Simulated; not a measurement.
Field-gradient calculation of Si

Si (Imma, 2 atoms in the cell), computed with DFT, PBE, plane waves, PAW, no spin polarisation.

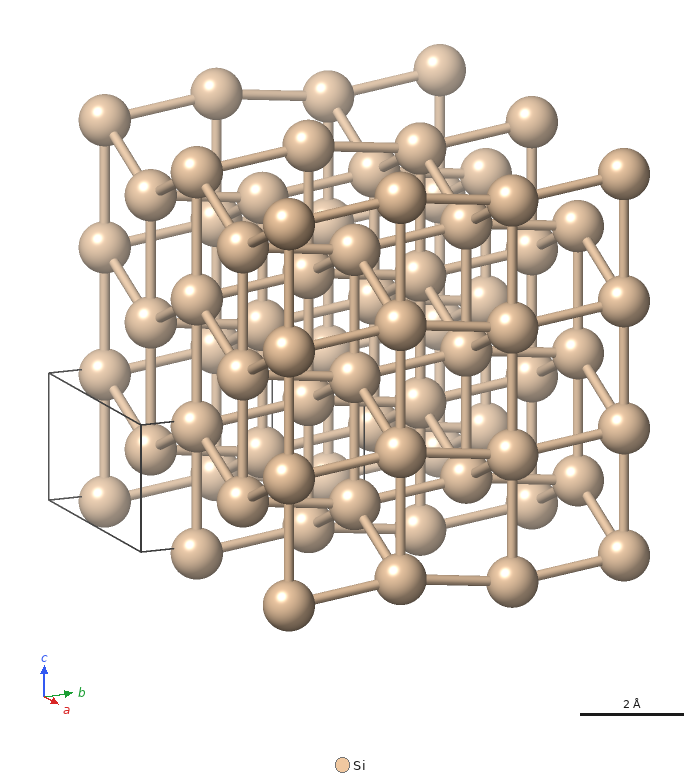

Fig. 1: The input geometry (ball-and-stick view of the cell 2 times as large as that of the calculation, set on its symmetry axes, repeated 2 × 2 × 3, seen slightly off an axis).

### Input
```yaml
crystal:
  lattice:
    - [-2.251, 2.3685, 1.275]
    - [2.251, -2.3685, 1.275]
    - [2.251, 2.3685, -1.275]
  atoms:
    - { symbol: Si, position: [0.807, 0.057, 0.75] }
    - { symbol: Si, position: [0.193, 0.943, 0.25] }
kpoints:
  mp_grid: { grid: [12, 12, 12] }
scf:
  occupations: { method: fermi_dirac, width: 0.2 }
hamiltonian:
  xc: pbe
  pseudopotentials: { kind: paw }
output:
  forces: true
  stress: true
  populations: true
  efg: { contact_densities: true }
```

Machine: 1 thread of Intel Xeon (Sapphire Rapids), 256 GiB of memory available, shared host.

Launch command:
```bash
dft run input.yaml --threads 1 --pin off --max-ram 2560MiB --backend cpu --events-out ev --progress --plain --runs-dir out
```

### The program's output
```
Engine: dft, x86_64-unknown-linux-gnu
Pseudopotentials: kind: paw
Pseudopotential: Si, paw, valence charge 4, recommended cutoff 420 eV (normal), Si.paw
Functional definition: PBE
  parameter kappa = 0.804
  parameter beta = 0.06672455060314922
  exchange = pbe_x(kappa = kappa, mu = beta*pi^2/3)
  correlation = pbe_c(beta = beta)
Crystal: 2 atoms, lattice volume = 27.191 Å³
Basis set: ecut = 420 eV, 521 PW (Γ), exchange–correlation on 48×48×48 points (8 copies of the dense FFT grid, shifted against one another)
Bands: 8, of which v1, the nominal top of the filled ones, is band 4 counted from 1 (3 counted from 0)
Symmetry: 8 space group operations
Space group: Imma (ITA 74), of the structure as read, at distance tolerance 3.0e-5 Å
k-points: 280 of 1728
Non-local potential: Si, projectors of the file, l = 0: 2, l = 1: 2, l = 2: 2
PAW form: soft (Blöchl's): semilocal exchange-correlation on the pseudo side does not see the compensation charge
PAW one-centre angular grid: Si, 110 points (default); XC on 64 Gauss nodes
Initial density: superposition of atomic densities (neutral atoms: chi_scale 0, normalization atom), corrected by the library's trained network
Initial wavefunctions: pseudopotential atomic-orbital guess
Functional: x = pbe(κ = 0.804, μ = 0.2195149727645171), c = pbe(β = 0.06672455060314922)
SCF iter   1: F=—  HF=-1270.928760 eV  |F-HF|=—  |Δ(HF+E_count)|=         —  Δρ=2.20e-3  dr2=9.67e-4  ethr=1.77e-3  ⟨swp⟩=5.0  Hψ=16957  notcnv=0
preconditioner: auto → none  [metal: Δε(μ)=0.021 eV  Ē_g=10.885 eV  σ=0.200 eV  W_gap=0.03  n_scr=4 (ndim 8)  ℏωp=20.1 eV  f_vac=0.000  D(μ)=0.67/eV (n_scr^D=4)  sad-step TF]
SCF iter   2: F=—  HF=-1270.928770 eV  |F-HF|=—  |Δ(HF+E_count)|=   9.62e-6  Δρ=1.30e-3  dr2=3.47e-4  ethr=1.21e-5  ⟨swp⟩=1.5  Hψ=4660  notcnv=0
SCF iter   3: F=—  HF=-1270.928736 eV  |F-HF|=—  |Δ(HF+E_count)|=   3.37e-5  Δρ=5.95e-5  dr2=6.68e-7  ethr=4.34e-6  ⟨swp⟩=2.0  Hψ=3376  notcnv=0
SCF iter   4: F=—  HF=-1270.928738 eV  |F-HF|=—  |Δ(HF+E_count)|=   2.11e-6  Δρ=7.93e-6  dr2=1.49e-8  ethr=8.35e-9  ⟨swp⟩=2.6  Hψ=3511  notcnv=0
iter 5 did not close the SCF: its close was put off for the readings that it lacked (scf_convergence_deferred on its scf_iter line)
SCF iter   5: F=-1270.928738 eV  HF=-1270.928738 eV  |F-HF|=1.70e-10  |Δ(HF+E_count)|=   1.11e-9  Δρ=1.24e-6  dr2=1.93e-10  ethr=1.86e-10  ⟨swp⟩=2.1  Hψ=3440  notcnv=0
SCF iter   6: F=-1270.928738 eV  HF=-1270.928738 eV  |F-HF|=9.09e-13  |Δ(HF+E_count)|=  2.03e-10  Δρ=9.91e-8  dr2=1.67e-12  ethr=2.42e-12  ⟨swp⟩=1.0  Hψ=6775  notcnv=0
SCF 1 converged in 6 iterations: F = -1270.928738 eV  dr2 = 1.67e-12
  greatest PAW one-centre occupation: 0.655 electrons in one spin orbital (limit 2), on the Si atom at site 1 (counted from 0), in its partial waves of l = 0
SCF converged after 6 iterations
Free energy (F): -1270.928738 eV
Harris-Foulkes:  -1270.928738 eV  (|F-HF|=9.09e-13)
Internal energy: -1270.840234 eV  (E = F + TS)
E sigma→0 (E₀):  -1270.884486 eV
Entropy (-TS):   -0.088504 eV (-44.252 meV/atom)
Fermi energy:    11.306217 eV
--- Per-component energies (eV) ---
  E_band       = 43.435693
  E_kinetic    = 86.699567
  E_local      = 3.531178  (includes V_loc(G=0)·N_el)
  E_nonlocal   = 51.951260
  E_hartree    = 1.817245
  E_xc         = -113.558406
  E_vxc        = -97.747560  (∫ρ·V_xc dr)
  E_paw        = -1025.237695  (= ΣΔE_a)
  E_vpaw       = -4.633254  (= ΣTr[D̂ρ^β])
  E_aug_tail   = 0.000013  (compensation charges beyond the density's cutoff)
  E_ewald      = -276.043396
  E_smearing   = -0.088504  (= −TS)
  E_closure    = 0.000000  (closes the sum)
  Σ components = -1270.928738   (vs F -1270.928738, Δ=0.00e0)
--- Forces (eV/Å), atoms counted from 1 ---
  atom   1  Si     0.00000000     0.00000000    -0.00481990
  atom   2  Si     0.00000000     0.00000000     0.00481990
  max |Σ_I F_I| component: 0.00e0 eV/Å
--- Stress (GPa, compression-positive) ---
       15.403785       0.000000       0.000000
        0.000000      18.746546       0.000000
        0.000000       0.000000      13.430696
  P = ⅓ Tr σ = 15.8603 GPa (158.603 kbar)
--- PAW observables at the nuclei: V_zz in 10²¹ V/m², potentials from the cell's mean, atoms counted from 1 ---
  atom   1  Si V_zz =    -2.714420   η = 0.2902   by run symmetry: allowed
            electrostatic potential = -1363.562889 V   contact ρ = 12813.708871 e/Å³
  atom   2  Si V_zz =    -2.714420   η = 0.2902   by run symmetry: allowed
            electrostatic potential = -1363.562889 V   contact ρ = 12813.708871 e/Å³
--- Band table (eV; the first three rows and the last of 280) ---
  k-point 0: bands = ["-3.5256", "8.3096", "8.7964", "9.6304", "12.3701", "19.0510", "20.4264", "21.3089"]
  k-point 1: bands = ["-3.4316", "7.2406", "8.6724", "10.4374", "13.0748", "17.9571", "20.5626", "21.3883"]
  k-point 2: bands = ["-3.1497", "5.5381", "8.8932", "11.0794", "14.8602", "16.4269", "19.4318", "20.9776"]
  k-point 279: bands = ["2.0700", "3.1054", "3.5966", "3.8836", "17.0540", "17.8095", "25.5396", "26.2074"]
--- Löwdin populations: 2 sites ---
  site symbol       q [e]
     0     Si      3.9298
     1     Si      3.9298
  spilling = 0.017552 (of n_electrons = 8.000000)
```

### File populations.tsv
```
# site	symbol	l	j	q
# orbitals = lowdin
# n_electrons = 8.000000
# spilling = 0.017552
0	Si	0_3S	-	1.258908
0	Si	1_3P	-	2.670883
1	Si	0_3S	-	1.258908
1	Si	1_3P	-	2.670883
```

### Results in brief

```csv
quantity,value
outcome,converged
space group (tolerance 0.01 Å),Imma (74)
electrons treated,8
free energy,−1270.9287 eV
Fermi energy,11.306 eV
pressure,15.86 GPa
field gradient V_zz (10²¹ V/m²),"Si −2.71, Si −2.71"
largest force (length of the vector),0.005 eV/Å
wall time,6.5 s
peak memory,0.44 GiB
```

### Remarks

Settings chosen away from the usual ones: scf.occupations.method = "fermi_dirac", scf.occupations.width = 0.2. These settings are looser than, or depart from, a standard set-up, so the numbers are not reference values for this system.
